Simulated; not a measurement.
# In2O3 (R-3c): Bi_In, q = +1, part 2 of 2

Wanted: the geometry of Bi_In at charge +1 in In2O3 (R-3c), and the states that it brings. We take a cell of 80 host atoms with 1 In taken out and 1 Bi put in.

Plane-wave PAW DFT, r2SCAN; relaxation and single points of a defect supercell at fixed charge in a uniform background.

So far: The structure; Relaxing the atoms, r2SCAN.

**2. Relaxing the atoms, r2SCAN (continued)**

Level of this step: plane-wave PAW DFT, r2SCAN; relaxation of all atoms of a defect supercell at fixed charge in a uniform background; PAW set soft_1.

The steps of the relaxation:

| step | energy less that of the first step (eV) | largest force component (eV/Å) |
| --- | --- | --- |
| 1 | 0.0000 | 1.9824 |
| 2 | -1.1458 | 0.6192 |
| 3 | -1.4466 | 0.0791 |
| 4 | -1.4522 | 0.0485 |
| 5 | -1.4524 | 0.0083 |

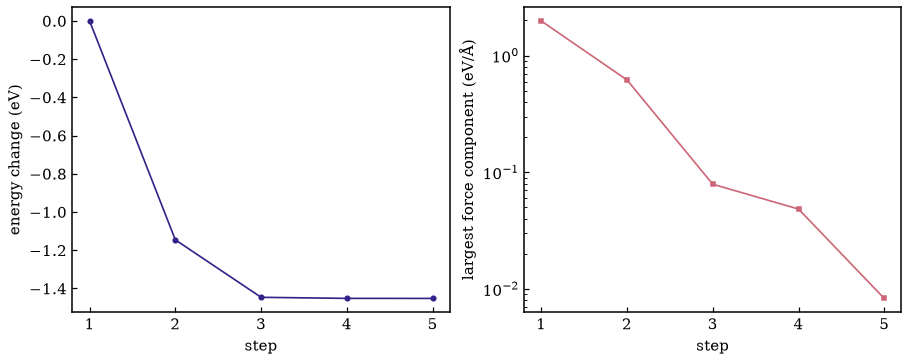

Energy and largest force along the relaxation.

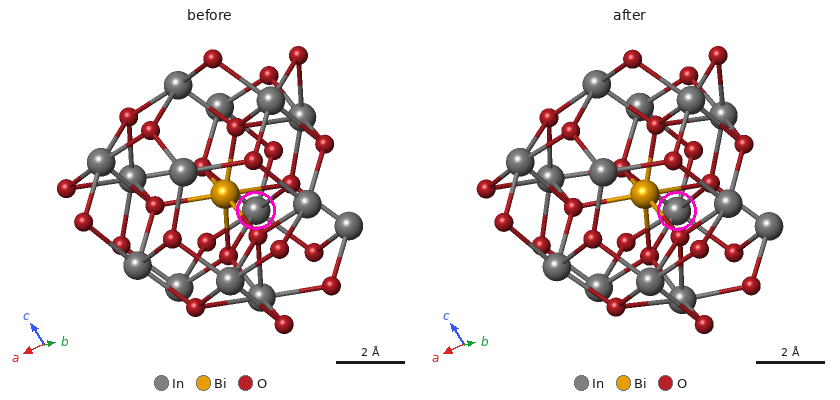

Before and after: the atoms that start within 5 Å of the centre. In1, which moves most, is ringed if it is among them.

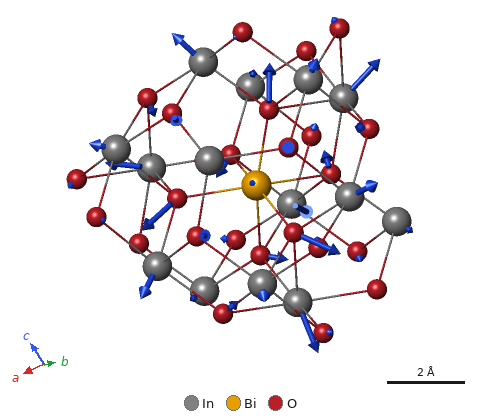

Displacements in the relaxation from the typed sites near the centre, exaggerated, the mean shift taken out; the longest in the cell stands for 0.08 Å.

The atoms that moved most (Å, from the sites as typed, ahead of the random displacement, the mean shift of all atoms taken out):

| atom | dx | dy | dz | length |
| --- | --- | --- | --- | --- |
| In1 | 0.000 | 0.000 | -0.082 | 0.082 |
| O19 | -0.015 | -0.068 | -0.020 | 0.073 |
| O50 | 0.067 | 0.021 | -0.020 | 0.073 |
| O28 | -0.051 | 0.047 | -0.020 | 0.072 |
| In54 | 0.061 | -0.032 | -0.016 | 0.070 |
| In34 | -0.058 | -0.037 | -0.016 | 0.070 |
| In64 | -0.003 | 0.069 | -0.016 | 0.070 |
| In41 | 0.025 | 0.038 | 0.027 | 0.053 |

The largest force component ends at 0.0083 eV/Å, within the tolerance of 0.02 eV/Å. The energy fell by 1.45 eV, counted from the randomly displaced start.

Neighbours of Bi2 at the end:

| atom | distance (Å) |
| --- | --- |
| O19 | 2.179 |
| O28 | 2.179 |
| O50 | 2.179 |
| O16 | 2.268 |
| O27 | 2.268 |
| O45 | 2.268 |
| In1 | 3.207 |
| In34 | 3.326 |
| In54 | 3.326 |
| In64 | 3.327 |

**3. Levels and charges at this geometry**

The relaxed structure is kept and the sampling changed to a 2×2×2 shifted mesh. This run also reports how far each state near the gap is spread, and the spin density at the nuclei.

The sampling is now a 2×2×2 shifted mesh.

Input file qp1_M1.point/input.yaml:

```yaml
crystal:
  checkpoint: "../qp1_M1.relax.run"
  host: checkpoint
total_charge: 1
basis:
  ecutwfc: 500
  xc_grid: 2
hamiltonian:
  xc: r2scan
  pseudopotentials: { kind: paw, paw: { folder: soft_1 } }
kpoints:
  mp_grid: { grid: [2, 2, 2], shift: [0.5, 0.5, 0.5] }
magnetization:
  spin_polarized: true
  initial_magnetization: 1
  spin_locking: { lock_magnetization: hard }
scf:
  occupations: { method: fermi_dirac, width: 0.01 }
  max_iter: 60
output:
  forces: true
  eigenvalues: true
  charged_corrections:
    epsilon: [5.22, 5.22, 4.98]
    static_epsilon: [12.14, 12.14, 15.15]
    defect_position: [0.428533, 0.428533, 0.428533]
  eigenstates: { localisation: true }
  populations: true
  efg: {}
  band_densities: [{ bands: [v1, v1] }, { bands: [c1, c1] }]
  write_density: true
  write_potential: true
  volumetric_format: npy
checkpoint:
  read: "../qp1_M1.relax.run"
  write: "../qp1_M1.point.run"
  compress: false
  write_wavefunctions: false
  write_every: 100000
```

Command:

```console
$ dft run input.yaml --threads 4 --pin off --max-ram 15073MiB --backend cpu --events-out ev --progress --plain --runs-dir out
```

Numbers of over 12 decimals in the logs are rounded to 6 here.

Output:

```text
[...]
Warning: the atoms were moved onto the symmetric positions of the space group found under crystal.symmetry.tolerance 1.0e-5 (fractional; [...]
[...]
Warning: checkpoint.read: the run can stay near the saved state's solution: 77 site(s) moved relative to the saved geometry (max |Δs| = 5.731e-6 fractional); [...]
crystal.checkpoint: the structure is that of <dir>, a `relax` run, at its step 5: its result, under r2scan at a charge of 1 e; 80 atoms read, 0 with a starting moment; crystal.structure_sha256 for this input is
In, Bi: output.efg is read without spin–orbit coupling, which moves field gradients at and beside such atoms by some per cent and up to a factor of two; PAW files take it under magnetization.noncollinear and magnetization.spin_orbit
[...]
Crystal: 80 atoms, lattice volume = 1020.616 Å³
Basis set: ecut = 500 eV, 25859 PW (Γ), exchange–correlation on 180×180×180 points (8 copies of the dense FFT grid, shifted against one another)
Bands: 433, of which v1, the nominal top of the filled ones, is band 353 counted from 1 (352 counted from 0)
Symmetry: 3 space group operations
[...]
k-points: 2 of 8 (time reversal used)
[...]
Starting moments: Σ|m| = 1 μB on 80 of 80 sites; this step starts from the density that it was given
[...]
SCF iter  10: F=-213703.004383 eV  HF=-213703.004383 eV  |F-HF|=8.44e-10  |Δ(HF+E_count)|=   2.86e-8  Δρ=8.50e-7 (↑8.42e-7 ↓8.50e-7)  dr2=1.78e-8  dr2_τ=3.30e-10  dr2_m=6.09e-10  M=1.000 μB ∫|m|=1.155 μB  ethr=1.42e-11  ⟨swp⟩=7.5  Hψ=9241  notcnv=0
SCF 1 converged in 10 iterations: F = -213703.004383 eV  dr2 = 1.78e-8
[...]
this state was not tested for a lower state beside it, because the mixer in use, unlike msr1, does not test its closes by its own steps (another_mixer; see scf.mixing.algorithm and scf.lower_state_search)
SCF converged after 10 iterations
Magnetization: 1.0000 μB (353.0000 up, 352.0000 down)
Absolute magnetization: 1.1498 μB (∫|ρ↑−ρ↓|, with the PAW one-centre terms)
[...]
Per-site moments (μB) at R_I (Å): [(-0.000249069, 0.868275), (0.106827, 0.898835), (0.000165316, 0.878466), [... 77 left out ...]
Free energy (F): -213703.004383 eV
[...]
Internal energy: -213703.004383 eV  (E = F + TS)
E sigma→0 (E₀):  -213703.004383 eV
Fermi energy:    10.064314 (↑ 10.574018, ↓ 9.381961) eV
[...]
--- Forces (eV/Å), atoms counted from 1 ---
  atom   1  In     0.00000000     0.00000000     0.08040549
  atom   2  Bi    -0.00000000     0.00000000     0.07471105
  [... 13 atoms left out ...]
  atom  16  O      0.03376110    -0.07113214    -0.11105906
  [... 2 atoms left out ...]
  atom  19  O     -0.15118737    -0.19108661     0.08880412
  [... 7 atoms left out ...]
  atom  27  O     -0.07848279     0.00632810    -0.11105906
  atom  28  O     -0.08989218     0.22647541     0.08880412
  [... 5 atoms left out ...]
  atom  34  In     0.07047606     0.03989012     0.01189239
  [... 10 atoms left out ...]
  atom  45  O      0.04472169     0.06480404    -0.11105906
  [... 4 atoms left out ...]
  atom  50  O      0.24107954    -0.03538879     0.08880412
  [... 13 atoms left out ...]
  atom  64  In    -0.00069218    -0.08097912     0.01189239
  [... 16 atoms left out ...]
  max |Σ_I F_I| component: 9.25e-4 eV/Å
--- PAW observables at the nuclei: V_zz in 10²¹ V/m², potentials from the cell's mean, atoms counted from 1 ---
  atom   1  In V_zz =    +8.073509   η = 0.0000   by run symmetry: allowed
            electrostatic potential = -7942.359353 V   contact ρ = 1198057.045491 e/Å³   contact ρ_s (e/Å³): all electrons +0.012158, valence +0.015185
  atom   2  Bi V_zz =    +8.591791   η = 0.0000   by run symmetry: allowed
[...]
atom  16  O  V_zz =    -4.245165   η = 0.5055   by run symmetry: allowed
[...]
atom  19  O  V_zz =    -5.425656   η = 0.9920   by run symmetry: allowed
[...]
atom  27  O  V_zz =    -4.245165   η = 0.5055   by run symmetry: allowed
[...]
atom  28  O  V_zz =    -5.425656   η = 0.9920   by run symmetry: allowed
[...]
atom  34  In V_zz =    +4.784418   η = 0.8525   by run symmetry: allowed
[...]
atom  45  O  V_zz =    -4.245165   η = 0.5055   by run symmetry: allowed
[...]
atom  50  O  V_zz =    -5.425656   η = 0.9920   by run symmetry: allowed
[...]
atom  64  In V_zz =    +4.784418   η = 0.8525   by run symmetry: allowed
[...]
F Makov-Payne    = n/a  (the rows are of the electrons' constant alone; dft place-levels tells what screens the charge)
[...]
--- Band table (eV) ---
[...]
[... further k-points left out ...]
--- Löwdin populations: 80 sites ---
  site symbol       q [e]    m [muB]
     0     In     11.7478    -0.0022
     1     Bi     13.1391     0.1702
  [... 13 atoms left out ...]
    15      O      6.7771     0.0748
  [... 2 atoms left out ...]
    18      O      6.7651     0.1604
  [... 7 atoms left out ...]
    26      O      6.7771     0.0748
    27      O      6.7651     0.1604
  [... 5 atoms left out ...]
    33     In     11.7455    -0.0027
  [... 10 atoms left out ...]
    44      O      6.7771     0.0748
  [... 4 atoms left out ...]
    49      O      6.7651     0.1604
  [... 13 atoms left out ...]
    63     In     11.7455    -0.0027
  [... 16 atoms left out ...]
  spilling = 0.003717 (of n_electrons = 705.000000)
--- Band densities, each state counted as filled ---
  window                                       electrons  max residual (eV)  cut levels
  bands: [v1, v1]                    1.000000 + 1.000000             4.2e-4           0
  bands: [c1, c1]                    1.000000 + 1.000000             2.9e-4           0
```

Elapsed: 4.9 min, on 4 threads of Arm Neoverse V2, shared host; peak memory 9.6 GiB; 19 min of CPU time.

Under r2SCAN at a 2×2×2 shifted mesh the largest force component on this structure is 0.24 eV/Å, so it isn't at rest in these settings.

States next to the filling edge at the first k-point, on the run's own zero (eigenstates.tsv). The participation number counts the atoms that a state is spread over, of 80; bands count from 0.

| spin | band | energy (eV) | occupation | participation | largest share on | share |
| --- | --- | --- | --- | --- | --- | --- |
| down | 346 | 8.497 | 1.00 | 44.5 | O17 | 0.04 |
| down | 347 | 8.516 | 1.00 | 43.9 | O20 | 0.04 |
| down | 348 | 8.541 | 1.00 | 46.6 | O37 | 0.04 |
| down | 349 | 8.542 | 1.00 | 50.4 | O17 | 0.03 |
| down | 350 | 8.556 | 1.00 | 45.1 | O39 | 0.04 |
| down | 351 | 8.568 | 1.00 | 38.8 | O20 | 0.04 |
| down | 352 | 10.180 | 0.00 | 18.5 | Bi2 | 0.13 |
| down | 353 | 11.368 | 0.00 | 39.5 | Bi2 | 0.08 |
| down | 354 | 12.763 | 0.00 | 78.2 | In32 | 0.02 |
| down | 355 | 13.934 | 0.00 | 72.4 | In34 | 0.02 |
| down | 356 | 13.934 | 0.00 | 71.1 | O16 | 0.02 |
| up | 347 | 8.507 | 1.00 | 41.1 | O20 | 0.05 |
| up | 348 | 8.531 | 1.00 | 47.2 | O17 | 0.03 |
| up | 349 | 8.532 | 1.00 | 44.5 | O37 | 0.04 |
| up | 350 | 8.548 | 1.00 | 45.1 | O39 | 0.04 |
| up | 351 | 8.562 | 1.00 | 38.5 | O38 | 0.04 |
| up | 352 | 9.734 | 1.00 | 12.2 | Bi2 | 0.17 |
| up | 353 | 11.199 | 0.00 | 65.1 | Bi2 | 0.04 |
| up | 354 | 12.736 | 0.00 | 78.5 | In32 | 0.02 |
| up | 355 | 13.909 | 0.00 | 69.2 | Bi2 | 0.02 |
| up | 356 | 13.910 | 0.00 | 71.4 | In34 | 0.02 |
| up | 357 | 14.012 | 0.00 | 55.0 | In1 | 0.05 |

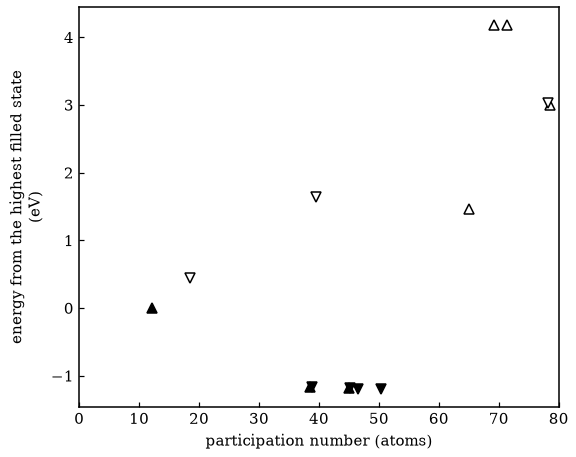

States next to the filling edge at the first k-point: energy against spread. Filled marks are occupied, open marks empty; triangles up and down are the spins.

Under r2SCAN at the first k-point of a 2×2×2 shifted mesh, the highest filled state is spin up, spread over 12 of 80 atoms, and the lowest empty one, 0.45 eV above it, is spin down, spread over 18 of 80 atoms.

Löwdin populations of the atoms near the centre, and their excess over far atoms of the same element, which can also hold differences between inequivalent host sites (the log counts sites from 0):

| atom | distance from the centre (Å) | electrons | excess |
| --- | --- | --- | --- |
| Bi2 | 0.01 | 13.139 | - |
| O28 | 2.18 | 6.765 | -0.015 |
| O19 | 2.18 | 6.765 | -0.015 |
| O50 | 2.18 | 6.765 | -0.015 |
| O27 | 2.26 | 6.777 | -0.003 |
| O45 | 2.26 | 6.777 | -0.003 |
| O16 | 2.27 | 6.777 | -0.003 |
| In1 | 3.20 | 11.748 | 0.016 |

The largest moments in the atoms' spheres: O19 0.15, O50 0.15, O28 0.15, Bi2 0.11, O45 0.07, O16 0.07 μB.

Contact couplings A = (2/3) μ0 ge μB gN μN ρs / (2S h), for each element's most abundant magnetic isotope:

| atom | isotope | distance from the centre (Å) | contact spin density (e/Å³) | A (MHz) |
| --- | --- | --- | --- | --- |
| Bi2 | 209Bi | 0.01 | 228 | 24738.9 |
| O19 | 17O | 2.18 | 0.787 | -70.7 |
| O28 | 17O | 2.18 | 0.787 | -70.7 |
| O50 | 17O | 2.18 | 0.787 | -70.7 |
| O16 | 17O | 2.27 | 0.379 | -34.1 |
| O27 | 17O | 2.26 | 0.379 | -34.1 |
| O45 | 17O | 2.26 | 0.379 | -34.1 |
| In13 | 115In | 4.01 | 0.202 | 29.5 |
| In23 | 115In | 4.01 | 0.202 | 29.5 |
| In43 | 115In | 4.01 | 0.202 | 29.5 |

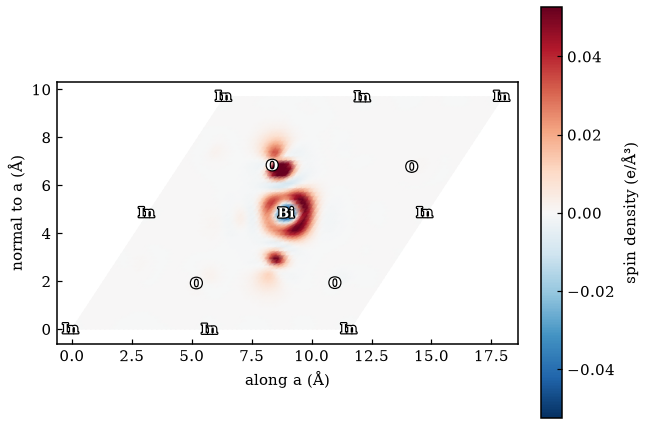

Spin density in the ac plane at fractional y = 0.429, through the centre, with atoms of Bi and O and In within 0.45 Å of it.

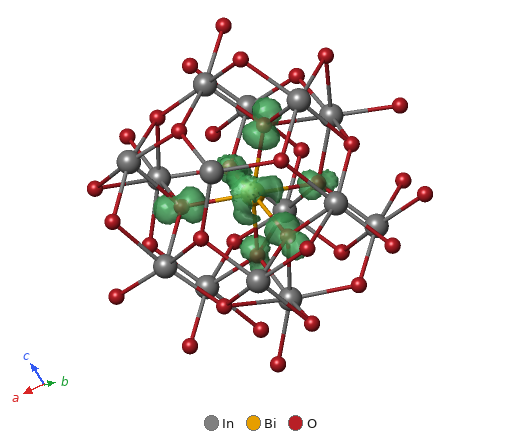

Surfaces of spin density = ±0.04 e/Å³, which hold about 50 % of the integral of its size. The two colours are the two signs. Atoms within 5.5 Å of the centre are drawn.

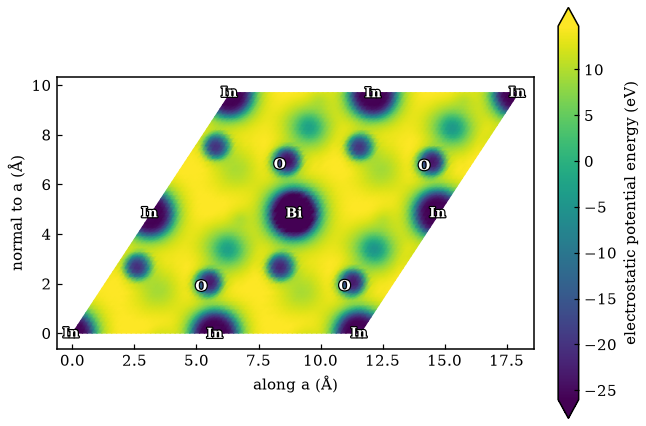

Electrostatic potential energy in the ac plane at fractional y = 0.429, through the centre, with atoms of Bi and O and In within 0.45 Å of it. With pseudopotentials it is smooth inside the atoms' cores, unlike the true potential.

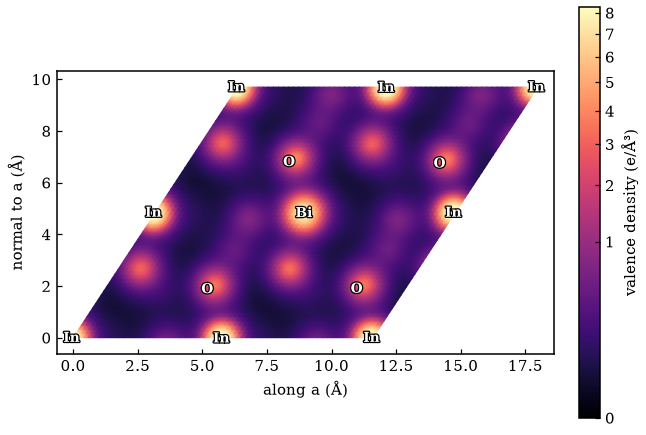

Valence density in the ac plane at fractional y = 0.429, through the centre, with atoms of Bi and O and In within 0.45 Å of it. It is the smooth field of the valence electrons, not physical close to the nuclei. The colour scale is stretched toward low values.

From the caveats of place-levels on the r2SCAN run of this state at a 2×2×2 shifted mesh, each cut to its opening words:

- charge +1 (1 μB): it parts from the run at its places by a charge that spreads by about 1.7 Å along one vector (1.6 Å or more is wide), by the spins about the atoms, where the [...]
- charge +1 (1 μB): flagged: stability check not made

**4. Results**

- charge: +1
- total moment: 1.00 μB, locked in the input
- energy gained in the first finished relaxation of this state as set up: 1.45 eV, from the randomly displaced start
- largest displacement from the ideal sites: 0.08 Å
- neighbours of Bi2: O 2.18, O 2.18, O 2.18, O 2.27, O 2.27, O 2.27 Å
- correction by place-levels, image charge and alignment (r2SCAN): 0.27 eV
- move of Bi2 off its site: 0.01 Å
- highest filled state at the first k-point: spin up, spread over 12 of 80 atoms
- lowest empty state at the first k-point: 0.45 eV above it, spin down, spread over 18 of 80 atoms
- largest moment in an atom's sphere: 0.15 μB on O19; 2 others come within a tenth of that

What this shows: At charge +1 the cell relaxes by 1.45 eV from its start (a figure that depends in part on that start) in its first finished relaxation; after the last one (r2SCAN) atoms stand up to 0.08 Å from the ideal sites; at the first k-point the highest filled state is spread over 12 of 80 atoms and the lowest empty one lies 0.45 eV above it. place-levels (r2SCAN) holds charge +1 at 1 μB, and puts (+1/0) at 1.28 eV above the valence top, with a gap of 1.80 eV. The energy fell by 1.452 eV from the randomly displaced start; against the sites as typed, In1 ends farthest off, by 0.08 Å, once the mean shift is taken out. Against a neutral run at the same places, place-levels reads the difference in charge as wide (1.69 Å where it is widest against the cell, wide from 1.57 Å); the carrier so read can be that of either run. Limits: r2SCAN makes the gap too small and tends to spread out bound carriers; spin–orbit coupling, which can matter with heavy atoms, is left out; force components of up to 0.24 eV/Å remain in a run at the final settings.

[Logs are printed without paths, hosts, clocks, repeated set-up lines and the standing remarks that a program may print on its own settings, such as how far it seeks lower states.]

[Hosts, paths, dates, database ids (printed as entryN), source tags and the programs' standing remarks are cut or masked in the printed files.]

[A defect's name tells the site on which it was built; relaxed atoms can leave that site.]

[For some hosts the program warned that the k-mesh of the response run may be too coarse for force constants and the static dielectric constant; such warnings are not shown here.]
